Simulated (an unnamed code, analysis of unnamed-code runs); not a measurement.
# ScOF (P2_1/c): the host for defect calculations

Before any defect goes in: ScOF (P2_1/c) at rest, and how it screens a charge.

Program: the unnamed code. Level of theory: plane-wave PAW DFT, PBEsol; relaxation of the host's cell and atoms, in the first sound run; inputs show where later runs differ. Results are calculated unless marked as measured.

### 1. The structure

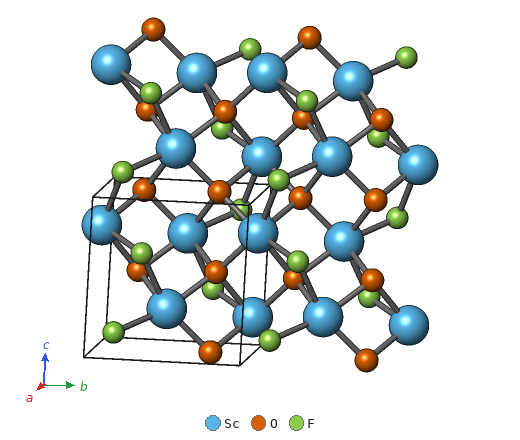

The cell as given, slightly off an axis (scandium blue, oxygen orange, fluorine green). 1×2×2 cells are drawn.

### 2. Host cell relaxation

Lattice and positions are set free, within the symmetry that the program keeps.

Input file cell/input.yaml:

```yaml
crystal:
  lattice:
    - [5.1842765, 0.0, 0.0]
    - [0.0, 5.1559509, 0.0]
    - [-0.898973, 0.0, 5.1720209]
  atoms:
    - { symbol: Sc, position: [0.69218549, 0.47249164, 0.28775489] }
    - { symbol: Sc, position: [0.30781451, 0.97249164, 0.21224511] }
    - { symbol: Sc, position: [0.30781451, 0.52750836, 0.71224511] }
    - { symbol: Sc, position: [0.69218549, 0.02750836, 0.78775489] }
    - { symbol: O, position: [0.54410088, 0.74629338, 0.0121575] }
    - { symbol: O, position: [0.45589912, 0.24629338, 0.4878425] }
    - { symbol: O, position: [0.45589912, 0.25370662, 0.9878425] }
    - { symbol: O, position: [0.54410088, 0.75370662, 0.5121575] }
    - { symbol: F, position: [0.94311019, 0.32531447, 0.65783167] }
    - { symbol: F, position: [0.05688981, 0.82531447, 0.84216833] }
    - { symbol: F, position: [0.05688981, 0.67468553, 0.34216833] }
    - { symbol: F, position: [0.94311019, 0.17468553, 0.15783167] }
basis:
  ecutwfc: 420
  xc_grid: 2
hamiltonian:
  xc: pbesol
kpoints:
  mp_grid: { grid: [6, 6, 6] }
scf:
  occupations: { method: fixed }
  max_iter: 100
relax:
  f_tol: 0.005
  max_steps: 60
  cell: {}
output:
  forces: true
  stress: true
checkpoint:
  write: "../cell.run"
  compress: false
  write_wavefunctions: false
  write_every: 100000
```

Launch:

```sh
dft run input.yaml --threads 4 --pin off --max-ram 7536MiB --backend cpu --events-out ev --progress --plain --runs-dir out
```

Numbers of over 12 decimals in the logs are rounded to 6 here.

Output:

```text
[... repeated set-up lines and file paths are left out, and long positions are rounded to six places ...]
Engine: dft, aarch64-unknown-linux-gnu
Pseudopotentials: kind: paw
Pseudopotential: Sc, paw, valence charge 11, recommended cutoff 420 eV (normal), Sc.paw
Pseudopotential: O, paw, valence charge 6, recommended cutoff 420 eV (normal), O.paw
Pseudopotential: F, paw, valence charge 7, recommended cutoff 420 eV (normal), F.paw
Functional definition: PBEsol
  exchange = pbesol_x
  correlation = pbesol_c
Crystal: 12 atoms, lattice volume = 138.247 Å³
Basis set: ecut = 420 eV, 2709 PW (Γ), exchange–correlation on 72×72×72 points (8 copies of the dense FFT grid, shifted against one another)
Bands: 60, of which v1, the nominal top of the filled ones, is band 48 counted from 1 (47 counted from 0)
Symmetry: 4 space group operations
Space group: P21/c (ITA 14), of the structure as read, at distance tolerance 5.2e-5 Å
k-points: 80 of 216
Non-local potential: Sc, projectors of the file, l = 0: 3, l = 1: 2, l = 2: 3, l = 3: 1
Non-local potential: O, projectors of the file, l = 0: 2, l = 1: 2, l = 2: 1
Non-local potential: F, projectors of the file, l = 0: 2, l = 1: 2, l = 2: 1
PAW form: soft (Blöchl's): semilocal exchange-correlation on the pseudo side does not see the compensation charge
PAW frozen core: Sc, regenerated for the run's functional, and the local potential with it (the file was generated under x = pbe(κ = 0.804, μ = 0.219515), c = pbe(β = 0.066725))
PAW frozen core: O, regenerated for the run's functional, and the local potential with it (the file was generated under x = pbe(κ = 0.804, μ = 0.219515), c = pbe(β = 0.066725))
PAW frozen core: F, regenerated for the run's functional, and the local potential with it (the file was generated under x = pbe(κ = 0.804, μ = 0.219515), c = pbe(β = 0.066725))
PAW one-centre angular grid: Sc, 590 points (default); XC on 64 Gauss nodes
PAW one-centre angular grid: O, 110 points (default); XC on 64 Gauss nodes
PAW one-centre angular grid: F, 110 points (default); XC on 64 Gauss nodes
Initial density: superposition of atomic densities (neutral atoms: chi_scale 0, normalization atom), corrected by the library's trained network
Initial wavefunctions: pseudopotential atomic-orbital guess
Functional: x = pbesol(κ = 0.804, μ = 0.123457), c = pbesol(β = 0.046)
SCF iter   1: F=—  HF=-13915.106422 eV  |F-HF|=—  |Δ(HF+E_count)|=         —  Δρ=1.69e-2  dr2=2.99e-1  ethr=1.77e-3  ⟨swp⟩=3.1  Hψ=15735  notcnv=0  defer=542
preconditioner: auto → Resta (q_TF=auto, 2.567 Å⁻¹)  ε∞=3.9  [insulator: Δε(μ)=4.293 eV  Ē_g=17.386 eV  n_scr=36 (ndim 8)  ℏωp=29.6 eV  f_vac=0.065  ε∞_Penn≈3.9]
SCF iter   2: F=—  HF=-13915.037169 eV  |F-HF|=—  |Δ(HF+E_count)|=   6.93e-2  Δρ=5.08e-3  dr2=2.41e-2  ethr=3.12e-4  ⟨swp⟩=2.0  Hψ=7854  notcnv=0  defer=790
SCF iter   3: F=—  HF=-13915.032289 eV  |F-HF|=—  |Δ(HF+E_count)|=   4.88e-3  Δρ=1.60e-3  dr2=2.78e-3  ethr=2.51e-5  ⟨swp⟩=2.1  Hψ=6709  notcnv=0  defer=560
automatic band count: iteration 3 solves 57 bands in place of 60: the levels show a gap, and the empty bands left out lie too high to hold charge; the band table lists the bands solved (type scf.n_extra_bands for more)
SCF iter   4: F=—  HF=-13915.032340 eV  |F-HF|=—  |Δ(HF+E_count)|=   5.08e-5  Δρ=7.08e-4  dr2=4.62e-4  ethr=2.89e-6  ⟨swp⟩=2.0  Hψ=7983  notcnv=0  defer=560
SCF iter   5: F=—  HF=-13915.032340 eV  |F-HF|=—  |Δ(HF+E_count)|=   6.74e-8  Δρ=1.99e-4  dr2=5.91e-5  ethr=4.81e-7  ⟨swp⟩=2.0  Hψ=6740  notcnv=0  defer=280
SCF iter   6: F=—  HF=-13915.032309 eV  |F-HF|=—  |Δ(HF+E_count)|=   3.00e-5  Δρ=3.91e-5  dr2=2.92e-6  ethr=6.16e-8  ⟨swp⟩=2.0  Hψ=6281  notcnv=0  defer=261
SCF iter   7: F=—  HF=-13915.032312 eV  |F-HF|=—  |Δ(HF+E_count)|=   2.70e-6  Δρ=1.08e-5  dr2=1.72e-7  ethr=3.04e-9  ⟨swp⟩=2.0  Hψ=7634  notcnv=0  defer=261
SCF iter   8: F=-13915.032312 eV  HF=-13915.032312 eV  |F-HF|=1.87e-8  |Δ(HF+E_count)|=   9.44e-8  Δρ=3.24e-6  dr2=1.71e-8  ethr=1.04e-10  ⟨swp⟩=4.0  Hψ=14458  notcnv=0
SCF 1 converged in 8 iterations: F = -13915.032312 eV  dr2 = 1.71e-8
  greatest PAW one-centre occupation: 0.998 electrons in one spin orbital (limit 2), on the Sc atom at site 3 (counted from 0), in its partial waves of l = 0
relax step   1: F+E_penalty+E_count = -13915.03231228 eV  Δ(F+E_penalty+E_count) = +0.000e0 eV  max|allowed force component| = 1.305e-1 eV/Å  Δτ_max = 0.0000 Å  P = -3.172 GPa  Ω = 138.247 Å³  (8 SCF iters, dr2 threshold 1.00e-7 eV, accepted)
[... the SCF cycles and remarks between the steps are left out from here to the last step ...]
relax step   2: F+E_penalty+E_count = -13915.06724381 eV  Δ(F+E_penalty+E_count) = -3.493e-2 eV  max|allowed force component| = 2.509e-2 eV/Å  Δτ_max = 0.0025 Å  P = -0.604 GPa  Ω = 136.190 Å³  energy of the carried Pulay correction = +9.492e-3 eV  (7 SCF iters, dr2 threshold 1.20e-6 eV, accepted)
relax step   3: F+E_penalty+E_count = -13915.07063301 eV  Δ(F+E_penalty+E_count) = -3.389e-3 eV  max|allowed force component| = 9.608e-3 eV/Å  Δτ_max = 0.0021 Å  P = +0.033 GPa  Ω = 135.689 Å³  energy of the carried Pulay correction = +1.182e-2 eV  (6 SCF iters, dr2 threshold 1.20e-6 eV, accepted)
relax step   4: F+E_penalty+E_count = -13915.07068080 eV  Δ(F+E_penalty+E_count) = -4.779e-5 eV  max|allowed force component| = 5.082e-3 eV/Å  Δτ_max = 0.0016 Å  P = +0.044 GPa  Ω = 135.694 Å³  energy of the carried Pulay correction = +1.180e-2 eV  (5 SCF iters, dr2 threshold 3.12e-8 eV, accepted)
relax step   5: F+E_penalty+E_count = -13915.07059824 eV  Δ(F+E_penalty+E_count) = +8.256e-5 eV  max|allowed force component| = 2.618e-3 eV/Å  Δτ_max = 0.0045 Å  P = +0.000 GPa  Ω = 135.729 Å³  energy of the carried Pulay correction = +1.164e-2 eV  (5 SCF iters, dr2 threshold 3.92e-8 eV, accepted)
relax step   6: F+E_penalty+E_count = -13915.06024539 eV  Δ(F+E_penalty+E_count) = +1.035e-2 eV  max|allowed force component| = 2.619e-3 eV/Å  Δτ_max = 0.0000 Å  P = -0.153 GPa  Ω = 135.729 Å³  stress off target by 1.66e-1 GPa  SCF on the basis re-selected at this cell (its energy is not comparable with the rows above)  (6 SCF iters)
relax step   7: F+E_penalty+E_count = -13915.06091221 eV  Δ(F+E_penalty+E_count) = -6.668e-4 eV  max|allowed force component| = 2.580e-3 eV/Å  Δτ_max = 0.0021 Å  P = -0.003 GPa  Ω = 135.599 Å³  energy of the carried Pulay correction = +5.983e-4 eV  (6 SCF iters, dr2 threshold 6.89e-8 eV, accepted)
iter 1 solved again at ethr=1.15e-9 eV; its pass at ethr=3.10e-3 eV (dr2=1.10e-6 eV) is discarded
SCF iter   1: F=—  HF=-13915.060381 eV  |F-HF|=—  |Δ(HF+E_count)|=         —  Δρ=1.23e-5  dr2=3.78e-8  ethr=1.15e-9  ⟨swp⟩=4.0  Hψ=30900  notcnv=0  defer=800
SCF iter   2: F=—  HF=-13915.060292 eV  |F-HF|=—  |Δ(HF+E_count)|=   8.83e-5  Δρ=5.48e-6  dr2=1.31e-8  ethr=3.93e-11  ⟨swp⟩=2.0  Hψ=8152  notcnv=0  defer=800
SCF iter   3: F=—  HF=-13915.060292 eV  |F-HF|=—  |Δ(HF+E_count)|=   7.17e-9  Δρ=2.62e-6  dr2=3.08e-9  ethr=1.36e-11  ⟨swp⟩=2.0  Hψ=6041  notcnv=0  defer=800
SCF iter   4: F=—  HF=-13915.060292 eV  |F-HF|=—  |Δ(HF+E_count)|=   3.33e-9  Δρ=7.42e-7  dr2=7.04e-10  ethr=3.20e-12  ⟨swp⟩=2.0  Hψ=6552  notcnv=0  defer=800
SCF iter   5: F=—  HF=-13915.060292 eV  |F-HF|=—  |Δ(HF+E_count)|=  1.69e-10  Δρ=3.16e-7  dr2=1.48e-10  ethr=1.00e-12  ⟨swp⟩=2.0  Hψ=6232  notcnv=0  defer=800
SCF iter   6: F=-13915.060292 eV  HF=-13915.060292 eV  |F-HF|=9.09e-12  |Δ(HF+E_count)|=  1.33e-10  Δρ=1.21e-7  dr2=1.46e-11  ethr=1.00e-12  ⟨swp⟩=4.0  Hψ=14289  notcnv=0
SCF 8 converged in 6 iterations: F = -13915.060292 eV  dr2 = 1.46e-11
relax step   8: F+E_penalty+E_count = -13915.06029226 eV  Δ(F+E_penalty+E_count) = +6.200e-4 eV  max|allowed force component| = 2.542e-3 eV/Å  Δτ_max = 0.0000 Å  P = -0.008 GPa  Ω = 135.599 Å³  stress off target by 1.66e-2 GPa  SCF on the basis re-selected at this cell (its energy is not comparable with the rows above)  (6 SCF iters)
basis re-selected at this cell: Δ(F+E_penalty+E_count) = +6.200e-4 eV, ΔP = -0.005 GPa vs the last step (what re-selecting the basis moved, of the pressure what is left beyond the Pulay correction that the steps carried, after the strain that the cell walked [...]
SCF converged after 6 iterations
Free energy (F): -13915.060292 eV
Harris-Foulkes:  -13915.060292 eV  (|F-HF|=9.09e-12)
Internal energy: -13915.060292 eV  (E = F + TS)
E sigma→0 (E₀):  -13915.060292 eV
Fermi energy:    7.425193 eV
--- Per-component energies (eV) ---
  E_band       = -705.689615
  E_kinetic    = 2583.804858
  E_local      = -6529.967574  (includes V_loc(G=0)·N_el)
  E_nonlocal   = 804.998411
  E_hartree    = 2301.968753
  E_xc         = -1029.556290
  E_vxc        = -1307.573948  (∫ρ·V_xc dr)
  E_paw        = -5106.822291  (= ΣΔE_a)
  E_vpaw       = -860.906909  (= ΣTr[D̂ρ^β])
  E_aug_tail   = 0.018126  (compensation charges beyond the density's cutoff)
  E_ewald      = -6940.331307
  E_core_change = 0.827022  (= ΣΔE_core)
  E_smearing   = -0.000000  (= −TS)
  E_closure    = 0.000000  (closes the sum)
  Σ components = -13915.060292   (vs F -13915.060292, Δ=0.00e0)
--- Forces (eV/Å), atoms counted from 1 ---
  atom   1  Sc    -0.00254235     0.00053061    -0.00029773
  atom   2  Sc     0.00254235     0.00053061     0.00029773
  atom   3  Sc     0.00254235    -0.00053061     0.00029773
  atom   4  Sc    -0.00254235    -0.00053061    -0.00029773
  atom   5  O      0.00002106    -0.00082452    -0.00035836
  atom   6  O     -0.00002106    -0.00082452     0.00035836
  atom   7  O     -0.00002106     0.00082452     0.00035836
  atom   8  O      0.00002106     0.00082452    -0.00035836
  atom   9  F      0.00103022     0.00001094     0.00041285
  atom  10  F     -0.00103022     0.00001094    -0.00041285
  atom  11  F     -0.00103022    -0.00001094    -0.00041285
  atom  12  F      0.00103022    -0.00001094     0.00041285
  max |Σ_I F_I| component: 2.17e-19 eV/Å
--- Stress (GPa, compression-positive) ---
       -0.007042       0.000000       0.008294
        0.000000      -0.006986       0.000000
        0.008294       0.000000      -0.009436
  P = ⅓ Tr σ = -0.0078 GPa (-0.078 kbar)
--- Relaxed structure (6 steps of the walk, 6 accepted, 2 SCFs on fresh bases) ---
  F+E_penalty+E_count = -13915.06029226 eV   max|allowed force component| = 2.542e-3 eV/Å   (the final SCF, on the basis selected at the relaxed cell)
  cell:  # Å, volume = 135.5995 Å³
    - [5.153763, 0.0, -0.00558087]
    - [0.0, 5.124490, 0.0]
    - [-0.899250, 0.0, 5.135294]
  atoms:
    - { symbol: Sc, position: [0.691729, 0.472021, 0.288035] }
    - { symbol: Sc, position: [0.308271, 0.972021, 0.211965] }
    - { symbol: Sc, position: [0.308271, 0.527979, 0.711965] }
    - { symbol: Sc, position: [0.691729, 0.027979, 0.788035] }
    - { symbol: O, position: [0.543701, 0.746207, 0.011944] }
    - { symbol: O, position: [0.456299, 0.246207, 0.488056] }
    - { symbol: O, position: [0.456299, 0.253793, 0.988056] }
    - { symbol: O, position: [0.543701, 0.753793, 0.511944] }
    - { symbol: F, position: [0.942733, 0.327262, 0.659060] }
    - { symbol: F, position: [0.057267, 0.827262, 0.840940] }
    - { symbol: F, position: [0.057267, 0.672738, 0.340940] }
    - { symbol: F, position: [0.942733, 0.172738, 0.159060] }
```

Elapsed: 70 s, on 4 threads of Arm Neoverse V1, shared host; peak memory 0.83 GiB.

The steps of the relaxation:

| step | energy less that of the first step (eV) | largest force component (eV/Å) | pressure (GPa) | volume (Å³) |
| --- | --- | --- | --- | --- |
| 1 | 0.0000 | 0.1305 | -3.17 | 138.25 |
| 2 | -0.0349 | 0.0251 | -0.60 | 136.19 |
| 3 | -0.0383 | 0.0096 | 0.03 | 135.69 |
| 4 | -0.0384 | 0.0051 | 0.04 | 135.69 |
| 5 | -0.0383 | 0.0026 | 0.00 | 135.73 |
| 6 | -0.0279 | 0.0026 | -0.15 | 135.73 |
| 7 | -0.0286 | 0.0026 | 0.00 | 135.60 |
| 8* | -0.0280 | 0.0025 | -0.01 | 135.60 |

Relaxation steps marked * repeat the geometry before them on a plane-wave basis chosen anew for their cell, so energy and pressure can jump there. The log counts 2 steps on a newly chosen plane-wave basis, not all of them marked here; energy and pressure can jump at such steps.

Forces are held to the 4 operations that the run works with; a distortion that breaks them can't arise in this run.

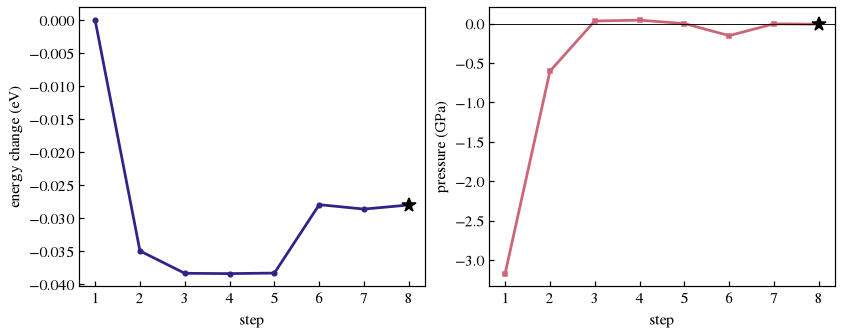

Energy and pressure along the relaxation. Stars mark steps on a basis chosen anew.

| cell as run | before | after | change |
| --- | --- | --- | --- |
| a (Å) | 5.184 | 5.154 | -0.6 % |
| b (Å) | 5.156 | 5.124 | -0.6 % |
| c (Å) | 5.250 | 5.213 | -0.7 % |
| β (°) | 99.86 | 99.99 | +0.1 % |
| volume (Å³/atom) | 11.52 | 11.30 | -1.9 % |

The atoms that moved most (Å, as changes of fractional coordinates times the final cell):

| atom | dx | dy | dz | length |
| --- | --- | --- | --- | --- |
| F9 | -0.003 | 0.010 | 0.006 | 0.012 |
| F11 | 0.003 | -0.010 | -0.006 | 0.012 |
| F12 | -0.003 | -0.010 | 0.006 | 0.012 |
| F10 | 0.003 | 0.010 | -0.006 | 0.012 |

This step gave:

```
pressure : -0.007821 GPa
```

The relaxation ends with a largest force component of 0.0025 eV/Å and a pressure of -0.01 GPa.

(Part 1 of 3 ends here.)

[Logs are printed without paths, hosts, clocks, repeated set-up lines and the standing remarks that a program may print on its own settings, such as how far it seeks lower states.]

[Hosts, paths, dates, database ids (printed as entryN), source tags and the programs' standing remarks are cut or masked in the printed files.]

[Runs of the host that timed out are not shown.]

[For some hosts the program warned that the k-mesh of the response run may be too coarse for force constants and the static dielectric constant; such warnings are not always shown.]
